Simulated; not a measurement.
A periodic structure is given below.

```
Zn Se
1.0
     5.73286    0.00000    0.00000
     0.00000    5.73286    0.00000
     0.00000    0.00000    5.73286
Zn Se
4 4
Direct
  0.00000 0.00000 0.00000
  0.00000 0.50000 0.50000
  0.50000 0.00000 0.50000
  0.50000 0.50000 0.00000
  0.25000 0.75000 0.25000
  0.25000 0.25000 0.75000
  0.75000 0.75000 0.75000
  0.75000 0.25000 0.25000
```

Characterise the structure given above.

The formula is ZnSe. The structure has F-43m (No. 216) symmetry and a face-centred cubic lattice. It adopts the structure known as zinc blende (sphalerite type). It has 8 atoms to the cell (4 Zn, 4 Se). Each Zn atom is coordinated by four Se in a tetrahedral arrangement at 2.48 Å. Each Se atom is coordinated by four Zn in a tetrahedral arrangement at 2.48 Å. The bonds build a three-dimensional framework.

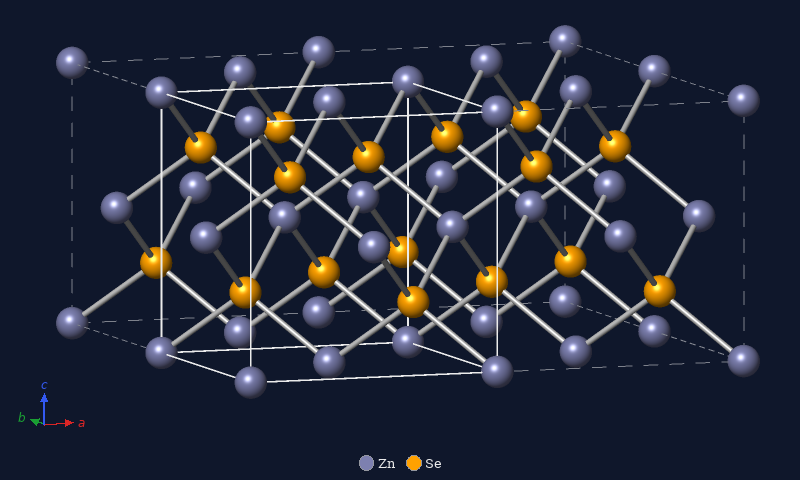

The crystal in a ball-and-stick representation, seen slightly off an axis. A 2×2×1 array of cells is drawn; the conventional unit cell has the solid edges. Colours: zinc blue, selenium orange.

The initial geometry was a structure as deposited in the Crystallography Open Database. Earlier steps of the study may have refined or changed the cell and positions. It went into a calculation with the program.

Run time: the PBE single point behind this (8 atoms in its input) took 8.4 s of wall time on 8 threads (processor not recorded). Launch command: `dft run input.yaml --threads 8 --pin off --max-ram 12288MiB --backend cpu --events-out ev --progress --plain --runs-dir out`. The program was a development build.
